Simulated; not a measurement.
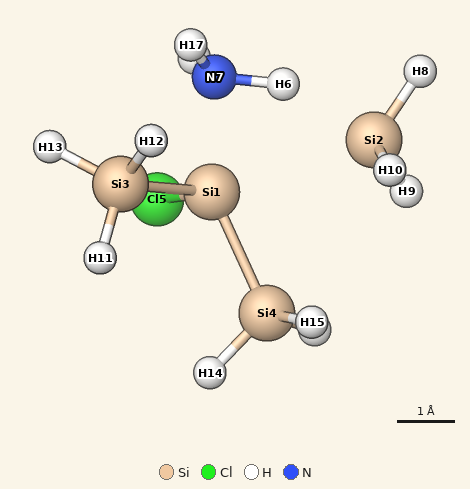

*The input geometry (ball-and-stick view, seen at a tilt; atoms are numbered from 1 in the order of the input).*

Geometry relaxation, with input and output: Si4NH12Cl (part 1 of 3)

System: Si4NH12Cl.
Method: RKS PBE0-D4/def2-SVP.

The input holds or restrains some coordinates. Figures and captions count atoms from 1; the log counts them from 0 in places.

Log:
```
Functional definition: PBE0
  name "PBE0"
  cite "Adamo & Barone, J. Chem. Phys. 110, 6158 (1999) doi:10.1063/1.478522"
  cite "Perdew, Burke & Ernzerhof, Phys. Rev. Lett. 77, 3865 (1996) doi:10.1103/PhysRevLett.77.3865"
  parent pbe
  parameter a = 0.25
  parameter kappa = 0.804
  parameter beta = 0.06672455060314922
  exchange = (1 - a)*pbe_x(kappa = kappa, mu = beta*pi^2/3) + a*exact_x
  correlation = pbe_c(beta = beta)
1691 factors; integrals over basis functions are off by at most 6.1e-4 eV
mean field evaluation 1: about -45678.7876 eV, gradient 4.3e1 eV
mean field evaluation 2: about -45672.6973 eV, gradient 6.5e1 eV
mean field evaluation 4: about -45682.9963 eV, gradient 2.2e0 eV
mean field evaluation 8: about -45683.0250 eV, gradient 1.4e-1 eV
mean field evaluation 16: about -45683.0250 eV, gradient 5.6e-5 eV
mean field -45683.02501389 eV, -1678.8202041939 hartree, gradient 5.6e-5 eV, S^2 0.000000; 0 other end points of the search recorded, 0 dependent functions left out
the calculation of the forces begins
reference -45683.02505087 eV, -1678.8202055529 hartree; 46, 46 occupied and 118, 118 virtual orbitals, 1691 factors
relax step   1: F+E_penalty+E_count = -45683.54657878 eV  Δ(F+E_penalty+E_count) = +0.000e0 eV  max|allowed force component| = 7.135e-1 eV/Å  Δτ_max = 0.0000 Å  (27 SCF iters, accepted)
  distance Si 0 - N 6 held at 2.062961 Å   reaction = +7.2711e-1 eV/Å
  distance Si 1 - H 5 held at 1.917917 Å   reaction = -3.6420e-1 eV/Å
  distance Si 0 - Si 1 held at 3.039377 Å   reaction = +4.7669e-1 eV/Å
  distance H 5 - N 6 held at 1.233222 Å   reaction = +1.7956e0 eV/Å
these checks for a lower state are left out or cut short: starts, cluster_reference, orbital_swaps, neighbouring_geometries, increment
1691 factors; integrals over basis functions are off by at most 6.5e-4 eV
mean field -45683.19869773 eV, -1678.8265869572 hartree, gradient 1.7e-5 eV, S^2 0.000000; 0 other end points of the search recorded, 0 dependent functions left out
[... from here on the field's lines of each further geometry are left out, up to the last ...]
relax step   2: F+E_penalty+E_count = -45683.72529588 eV  Δ(F+E_penalty+E_count) = -1.787e-1 eV  max|allowed force component| = 4.555e-1 eV/Å  Δτ_max = 0.1919 Å  (30 SCF iters, accepted)
relax step   3: F+E_penalty+E_count = -45683.79111086 eV  Δ(F+E_penalty+E_count) = -6.581e-2 eV  max|allowed force component| = 1.323e-1 eV/Å  Δτ_max = 0.0653 Å  (28 SCF iters, accepted)
relax step   4: F+E_penalty+E_count = -45683.80127362 eV  Δ(F+E_penalty+E_count) = -1.016e-2 eV  max|allowed force component| = 1.036e-1 eV/Å  Δτ_max = 0.0382 Å  (28 SCF iters, accepted)
relax step   5: F+E_penalty+E_count = -45683.83399975 eV  Δ(F+E_penalty+E_count) = -3.273e-2 eV  max|allowed force component| = 1.752e-1 eV/Å  Δτ_max = 0.1952 Å  (30 SCF iters, accepted)
relax step   6: F+E_penalty+E_count = -45683.87401002 eV  Δ(F+E_penalty+E_count) = -4.001e-2 eV  max|allowed force component| = 3.041e-1 eV/Å  Δτ_max = 0.1950 Å  (30 SCF iters, accepted)
relax step   7: F+E_penalty+E_count = -45683.90798244 eV  Δ(F+E_penalty+E_count) = -3.397e-2 eV  max|allowed force component| = 4.119e-1 eV/Å  Δτ_max = 0.1961 Å  (30 SCF iters, accepted)
relax step   8: F+E_penalty+E_count = -45683.96131986 eV  Δ(F+E_penalty+E_count) = -5.334e-2 eV  max|allowed force component| = 7.592e-1 eV/Å  Δτ_max = 0.1947 Å  (30 SCF iters, accepted)
relax step   9: F+E_penalty+E_count = -45684.02334669 eV  Δ(F+E_penalty+E_count) = -6.203e-2 eV  max|allowed force component| = 8.123e-1 eV/Å  Δτ_max = 0.1947 Å  (29 SCF iters, accepted)
relax step  10: F+E_penalty+E_count = -45684.08538584 eV  Δ(F+E_penalty+E_count) = -6.204e-2 eV  max|allowed force component| = 6.898e-1 eV/Å  Δτ_max = 0.1926 Å  (29 SCF iters, accepted)
relax step  11: F+E_penalty+E_count = -45684.15348808 eV  Δ(F+E_penalty+E_count) = -6.810e-2 eV  max|allowed force component| = 6.030e-1 eV/Å  Δτ_max = 0.1950 Å  (29 SCF iters, accepted)
relax step  12: F+E_penalty+E_count = -45684.19585930 eV  Δ(F+E_penalty+E_count) = -4.237e-2 eV  max|allowed force component| = 6.461e-1 eV/Å  Δτ_max = 0.1933 Å  (29 SCF iters, accepted)
relax step  13: F+E_penalty+E_count = -45684.23291261 eV  Δ(F+E_penalty+E_count) = -3.705e-2 eV  max|allowed force component| = 5.792e-1 eV/Å  Δτ_max = 0.1206 Å  (26 SCF iters, accepted)
relax step  14: F+E_penalty+E_count = -45684.27373330 eV  Δ(F+E_penalty+E_count) = -4.082e-2 eV  max|allowed force component| = 1.064e-1 eV/Å  Δτ_max = 0.2000 Å  (29 SCF iters, accepted)
relax step  15: F+E_penalty+E_count = -45684.28673296 eV  Δ(F+E_penalty+E_count) = -1.300e-2 eV  max|allowed force component| = 1.333e-1 eV/Å  Δτ_max = 0.1854 Å  (27 SCF iters, accepted)
relax step  16: F+E_penalty+E_count = -45684.29393480 eV  Δ(F+E_penalty+E_count) = -7.202e-3 eV  max|allowed force component| = 1.343e-1 eV/Å  Δτ_max = 0.1455 Å  (25 SCF iters, accepted)
relax step  17: F+E_penalty+E_count = -45684.29807713 eV  Δ(F+E_penalty+E_count) = -4.142e-3 eV  max|allowed force component| = 9.990e-2 eV/Å  Δτ_max = 0.0481 Å  (26 SCF iters, accepted)
relax step  18: F+E_penalty+E_count = -45684.30166163 eV  Δ(F+E_penalty+E_count) = -3.585e-3 eV  max|allowed force component| = 9.600e-2 eV/Å  Δτ_max = 0.0772 Å  (25 SCF iters, accepted)
relax step  19: F+E_penalty+E_count = -45684.30411167 eV  Δ(F+E_penalty+E_count) = -2.450e-3 eV  max|allowed force component| = 9.424e-2 eV/Å  Δτ_max = 0.1149 Å  (25 SCF iters, accepted)
relax step  20: F+E_penalty+E_count = -45684.30623654 eV  Δ(F+E_penalty+E_count) = -2.125e-3 eV  max|allowed force component| = 8.786e-2 eV/Å  Δτ_max = 0.0553 Å  (25 SCF iters, accepted)
relax step  21: F+E_penalty+E_count = -45684.30784623 eV  Δ(F+E_penalty+E_count) = -1.610e-3 eV  max|allowed force component| = 6.510e-2 eV/Å  Δτ_max = 0.0359 Å  (25 SCF iters, accepted)
relax step  22: F+E_penalty+E_count = -45684.30944110 eV  Δ(F+E_penalty+E_count) = -1.595e-3 eV  max|allowed force component| = 5.086e-2 eV/Å  Δτ_max = 0.0620 Å  (26 SCF iters, accepted)
relax step  23: F+E_penalty+E_count = -45684.31071641 eV  Δ(F+E_penalty+E_count) = -1.275e-3 eV  max|allowed force component| = 1.027e-1 eV/Å  Δτ_max = 0.1117 Å  (25 SCF iters, accepted)
relax step  24: F+E_penalty+E_count = -45684.31165992 eV  Δ(F+E_penalty+E_count) = -9.435e-4 eV  max|allowed force component| = 7.155e-2 eV/Å  Δτ_max = 0.0221 Å  (24 SCF iters, accepted)
relax step  25: F+E_penalty+E_count = -45684.31272607 eV  Δ(F+E_penalty+E_count) = -1.066e-3 eV  max|allowed force component| = 4.563e-2 eV/Å  Δτ_max = 0.0674 Å  (25 SCF iters, accepted)
relax step  26: F+E_penalty+E_count = -45684.31404745 eV  Δ(F+E_penalty+E_count) = -1.321e-3 eV  max|allowed force component| = 2.672e-2 eV/Å  Δτ_max = 0.0580 Å  (25 SCF iters, accepted)
relax step  27: F+E_penalty+E_count = -45684.31453523 eV  Δ(F+E_penalty+E_count) = -4.878e-4 eV  max|allowed force component| = 7.692e-2 eV/Å  Δτ_max = 0.0800 Å  (25 SCF iters, accepted)
relax step  28: F+E_penalty+E_count = -45684.31505926 eV  Δ(F+E_penalty+E_count) = -5.240e-4 eV  max|allowed force component| = 4.933e-2 eV/Å  Δτ_max = 0.0141 Å  (24 SCF iters, accepted)
relax step  29: F+E_penalty+E_count = -45684.31563137 eV  Δ(F+E_penalty+E_count) = -5.721e-4 eV  max|allowed force component| = 1.714e-2 eV/Å  Δτ_max = 0.0355 Å  (24 SCF iters, accepted)
relax step  30: F+E_penalty+E_count = -45684.31606325 eV  Δ(F+E_penalty+E_count) = -4.319e-4 eV  max|allowed force component| = 1.552e-2 eV/Å  Δτ_max = 0.0657 Å  (26 SCF iters, accepted)
the calculation of the forces begins
reference -45683.76969475 eV, -1678.8475707109 hartree; 46, 46 occupied and 118, 118 virtual orbitals, 1691 factors
relax step  31: F+E_penalty+E_count = -45684.31611868 eV  Δ(F+E_penalty+E_count) = -5.543e-5 eV  max|allowed force component| = 3.721e-2 eV/Å  Δτ_max = 0.0786 Å  (25 SCF iters, accepted)
```

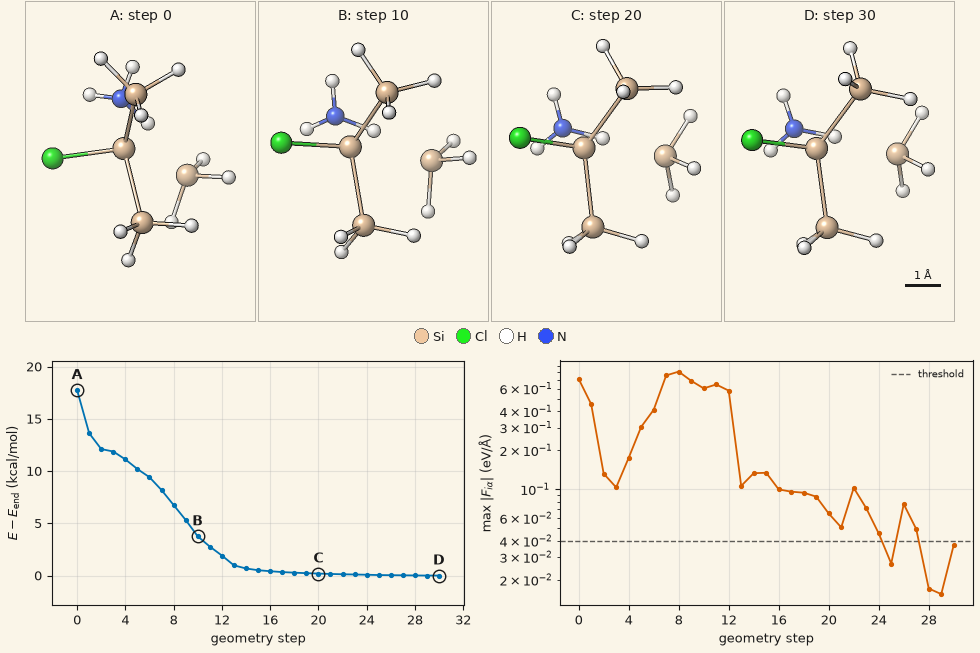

*Frames of the restrained relaxation (ball-and-stick view, seen at an oblique angle) above the curves, on which the letters mark them (the first geometry is step 0 here and step 1 in the log).*

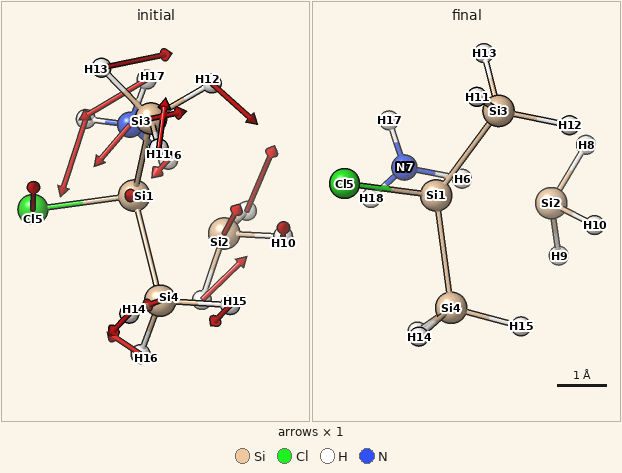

*Before (left) and after (right) the restrained relaxation, at one scale (ball-and-stick view, seen at an oblique angle). The red arrows give the displacements, at true length.*

The largest moves after the best rigid fit, 2.10 Å, are those of H8 and H13. Largest moves by element: H 2.10 Å, Cl 1.66 Å, N 1.16 Å, Si 1.03 Å. Among the contacts that change: Si2–H9 1.465 → 1.511 Å, Si2–H10 1.468 → 1.508 Å, Si1–Si4 2.374 → 2.335 Å, Si2–H8 1.477 → 1.511 Å. Among the angles that change: Si3–Si1–Si4 109.7° → 131.9°, Si1–Si3–H13 116.9° → 105.5°, Si1–Si4–H16 114.8° → 105.5°. After 30 geometry steps the energy has fallen by 17.7 kcal/mol. The largest force component left free by the constraints goes from 0.71 to 0.037 eV/Å. (Atoms are counted from 1 in the order of the input.)

```
  distance Si 0 - N 6 held at 2.062961 Å   reaction = +1.7869e0 eV/Å
  distance Si 1 - H 5 held at 1.917917 Å   reaction = -5.1721e-1 eV/Å
  distance Si 0 - Si 1 held at 3.039377 Å   reaction = -6.8262e-2 eV/Å
  distance H 5 - N 6 held at 1.233222 Å   reaction = +8.2745e-1 eV/Å
1691 factors; integrals over basis functions are off by at most 5.8e-4 eV
mean field -45683.76965866 eV, -1678.8475693847 hartree, gradient 4.2e-5 eV, S^2 0.000000; 1 other end points of the search recorded, 0 dependent functions left out
the calculation of the forces begins
reference -45683.76969475 eV, -1678.8475707109 hartree; 46, 46 occupied and 118, 118 virtual orbitals, 1691 factors
Total energy: -45684.31615477 eV, -1678.8676527462 hartree
Atom 0 at    -0.912705     0.429638    -0.032540 Å, force    -0.279974    -1.738230    -0.282854 eV/Å
Atom 1 at     1.844369    -0.845112     0.074090 Å, force     0.530759     0.160992     0.079134 eV/Å
Atom 2 at    -0.005355     1.352971    -1.975187 Å, force     0.018461     0.011879    -0.037212 eV/Å
Atom 3 at    -0.433189     0.768327     2.227481 Å, force     0.001444     0.004107    -0.005067 eV/Å
Atom 4 at    -2.985937     0.908403    -0.180815 Å, force     0.003211    -0.003837     0.003579 eV/Å
Atom 5 at     0.077457    -1.532945    -0.214550 Å, force    -1.304272    -0.223958    -0.175427 eV/Å
Atom 6 at    -1.147152    -1.595888    -0.345727 Å, force     1.018071     1.781159     0.364134 eV/Å
Atom 7 at     2.580654    -1.385209    -1.129832 Å, force    -0.002775    -0.000631    -0.002489 eV/Å
Atom 8 at     2.321279    -1.687886     1.233605 Å, force     0.002263    -0.004631     0.005992 eV/Å
Atom 9 at     2.476328     0.502566     0.315595 Å, force    -0.002366    -0.003552     0.001097 eV/Å
Atom 10 at    -0.789823     2.568905    -2.358107 Å, force     0.017131    -0.028320     0.013208 eV/Å
Atom 11 at     1.438664     1.692508    -1.829514 Å, force    -0.032018    -0.003686    -0.006208 eV/Å
Atom 12 at    -0.184984     0.308892    -3.035882 Å, force     0.002945     0.024174     0.034855 eV/Å
Atom 13 at    -1.317418     1.849113     2.761335 Å, force     0.000648    -0.001901    -0.002355 eV/Å
Atom 14 at     0.997267     1.106745     2.462552 Å, force     0.003099     0.000255     0.002904 eV/Å
Atom 15 at    -0.777861    -0.519900     2.906640 Å, force    -0.001164    -0.002314    -0.001890 eV/Å
Atom 16 at    -1.513786    -1.841276    -1.267759 Å, force     0.016035     0.009923     0.025071 eV/Å
Atom 17 at    -1.667907    -2.079752     0.388516 Å, force     0.008501     0.018572    -0.016472 eV/Å
Dipole moment:    -0.506341    -0.282538    -0.088539 e Å
```

Trajectory as extended XYZ (Å, eV, eV/Å), 31 frames, from step=1 to step=31:
```
18
Properties=species:S:1:pos:R:3:forces:R:3 step=1 energy=-45683.54658
Si   -0.6456    0.1334   -0.0026   -0.1896  -1.2023  -0.3040
Si    1.7341   -1.5704    0.8171   -0.2641   0.5625   0.0533
Si   -0.8351    1.5950   -1.8255    0.2260   0.1890   0.1680
Si   -0.0867    1.3602    1.9513    0.1464  -0.1713  -0.2491
Cl   -2.5858   -0.4824    0.5804   -0.1741   0.1397   0.1760
H     0.4196   -1.8437   -0.5525   -1.7521   0.4793  -1.3488
N    -0.5512   -1.5156   -1.2386    1.3291  -0.0392   1.1976
H     2.4302   -2.8255    0.4677    0.1912  -0.5183  -0.2553
H     1.4736   -1.6779    2.2544   -0.1174   0.0121   0.7135
H     2.7353   -0.5165    0.6152    0.5374   0.4766   0.0024
H    -0.9102    2.9981   -1.4104   -0.0202   0.5469   0.2826
H     0.3671    1.4675   -2.6627    0.5243  -0.1030  -0.2652
H    -1.9636    1.3732   -2.7403   -0.4973  -0.3654  -0.1314
H    -0.9618    2.5271    2.1297   -0.4734   0.3952  -0.1902
H     1.2771    1.8767    1.8255    0.6067   0.1743  -0.1100
H    -0.1790    0.6009    3.1991   -0.0581  -0.5250   0.3356
H    -0.3657   -1.3593   -2.2280    0.2902   0.1024  -0.2608
H    -1.3524   -2.1407   -1.1799   -0.3054  -0.1535   0.1857
18
Properties=species:S:1:pos:R:3:forces:R:3 step=2 energy=-45683.72530
Si   -0.7734    0.0750   -0.0141    0.5736  -0.3741  -0.3529
Si    1.7167   -1.4484    0.8327    0.1008   0.0641   0.1043
Si   -0.7737    1.6616   -1.7790   -0.2589  -0.4158  -0.0180
Si   -0.0212    1.3055    1.8809   -0.4555  -0.3087  -0.0536
Cl   -2.7317   -0.4400    0.6374    0.3753   0.0760  -0.2200
H     0.3779   -1.7982   -0.4954   -1.3340   0.2599  -1.2742
N    -0.5702   -1.5651   -1.2489    0.5060   0.2571   1.3193
H     2.3505   -2.7526    0.4204    0.0975  -0.0807   0.0285
H     1.4591   -1.5706    2.2981    0.0021  -0.0221   0.1805
H     2.7959   -0.4246    0.6700    0.0792   0.1124  -0.0268
H    -0.8663    3.0764   -1.3301   -0.0256   0.0686   0.0901
H     0.4501    1.4957   -2.6188    0.0710  -0.0103  -0.0239
H    -1.9669    1.2933   -2.6115    0.0508   0.1344  -0.0758
H    -0.9759    2.4568    1.9587    0.0120   0.0794   0.0716
H     1.3667    1.8233    1.7514    0.0911  -0.0112  -0.1114
H    -0.1505    0.4458    3.0897    0.0120   0.0655   0.1063
H    -0.3222   -1.4216   -2.2362    0.0807   0.1444   0.2042
H    -1.3649   -2.2124   -1.2054    0.0218  -0.0388   0.0517
18
Properties=species:S:1:pos:R:3:forces:R:3 step=3 energy=-45683.79111
Si   -0.7250    0.1019   -0.0140    0.2481  -0.7375  -0.4134
Si    1.7359   -1.4768    0.8165    0.2161   0.2465   0.2410
Si   -0.7823    1.6413   -1.8059   -0.0264  -0.1026  -0.0028
Si   -0.0616    1.3049    1.9133   -0.0766  -0.0936  -0.0463
Cl   -2.6799   -0.4173    0.6069    0.0012   0.0520  -0.0420
H     0.3860   -1.7807   -0.5116   -1.4600   0.1730  -1.2580
N    -0.5881   -1.5562   -1.2337    0.8419   0.2668   1.2321
H     2.3938   -2.7785    0.4220    0.0087  -0.0125  -0.0058
H     1.4822   -1.5928    2.2905   -0.0032   0.0020   0.0597
H     2.8050   -0.4349    0.6491    0.0378   0.0277   0.0044
H    -0.8720    3.0539   -1.3351   -0.0088   0.0242   0.0256
H     0.4524    1.4810   -2.6372    0.0219   0.0171  -0.0073
H    -1.9640    1.3160   -2.6700    0.0358   0.0158   0.0235
H    -0.9979    2.4726    2.0080    0.0095   0.0063   0.0025
H     1.3332    1.8082    1.7499    0.0332   0.0130   0.0035
H    -0.1785    0.4703    3.1433    0.0011   0.0025  -0.0027
H    -0.3644   -1.4009   -2.2235    0.0821   0.0555   0.1272
H    -1.3749   -2.2119   -1.1686    0.0374   0.0440   0.0587
18
Properties=species:S:1:pos:R:3:forces:R:3 step=4 energy=-45683.80127
Si   -0.7283    0.1028   -0.0136    0.2472  -0.8081  -0.4676
Si    1.7484   -1.4608    0.7984    0.2641   0.2598   0.3077
Si   -0.7693    1.6358   -1.8057    0.0433  -0.0241  -0.0106
Si   -0.0742    1.2919    1.9158   -0.0101  -0.0292   0.0021
Cl   -2.6952   -0.3887    0.5867   -0.0609   0.0406  -0.0150
H     0.3827   -1.7805   -0.5097   -1.4966   0.1577  -1.2421
N    -0.6040   -1.5674   -1.2181    0.9208   0.3297   1.2955
H     2.4045   -2.7663    0.4066   -0.0034   0.0141  -0.0005
H     1.4937   -1.5763    2.2768    0.0107   0.0028  -0.0082
H     2.8234   -0.4198    0.6366   -0.0039  -0.0087  -0.0010
H    -0.8593    3.0477   -1.3258   -0.0108  -0.0107   0.0059
H     0.4709    1.4813   -2.6335   -0.0118   0.0150   0.0137
H    -1.9472    1.3162   -2.6743    0.0159   0.0061   0.0118
H    -1.0058    2.4646    2.0098    0.0137  -0.0099   0.0027
H     1.3242    1.7929    1.7525   -0.0054  -0.0034   0.0154
H    -0.1932    0.4587    3.1471   -0.0032   0.0041  -0.0153
H    -0.3830   -1.4073   -2.2065    0.0552   0.0248   0.0780
H    -1.3881   -2.2247   -1.1431    0.0353   0.0393   0.0273
18
Properties=species:S:1:pos:R:3:forces:R:3 step=5 energy=-45683.83400
Si   -0.7484    0.0958   -0.0131    0.1456  -0.8952  -0.6025
Si    1.7951   -1.3940    0.7280    0.3589   0.2662   0.4329
Si   -0.7164    1.6189   -1.8041    0.1752   0.0915  -0.0089
Si   -0.1151    1.2424    1.9327    0.0832   0.0668   0.0966
Cl   -2.7831   -0.2391    0.4973   -0.0192  -0.0041  -0.0268
H     0.3784   -1.7791   -0.5061   -1.5945   0.0657  -1.1074
N    -0.6575   -1.6194   -1.1559    1.0601   0.5596   1.4129
H     2.4448   -2.7091    0.3480   -0.0122   0.0468  -0.0044
H     1.5450   -1.5124    2.2167    0.0309   0.0128  -0.1326
H     2.8859   -0.3600    0.5802   -0.0913  -0.0617  -0.0269
H    -0.8139    3.0255   -1.2997   -0.0128  -0.0649  -0.0182
H     0.5384    1.4834   -2.6167   -0.0545   0.0039   0.0437
H    -1.8824    1.3166   -2.6890   -0.0239  -0.0175  -0.0179
H    -1.0306    2.4288    2.0265    0.0110  -0.0382  -0.0045
H     1.2923    1.7329    1.7810   -0.0605  -0.0436   0.0212
H    -0.2483    0.4103    3.1630   -0.0164  -0.0107  -0.0238
H    -0.4570   -1.4521   -2.1459   -0.0659  -0.0346   0.0116
H    -1.4273   -2.2894   -1.0430    0.0863   0.0571  -0.0449
```

Cost: the PBE0-D4/def2-SVP run behind this (18 atoms in its input) took 64 s on one NVIDIA H100 GPU, with 4 threads of AMD EPYC 7R13. Command: `dft run in.yaml --threads 4 --pin off --events-out ev --progress --plain --max-ram 66560MiB --backend cuda --devices 0, --max-vram 37GiB`. The host and GPU were shared, and the program was a development build.
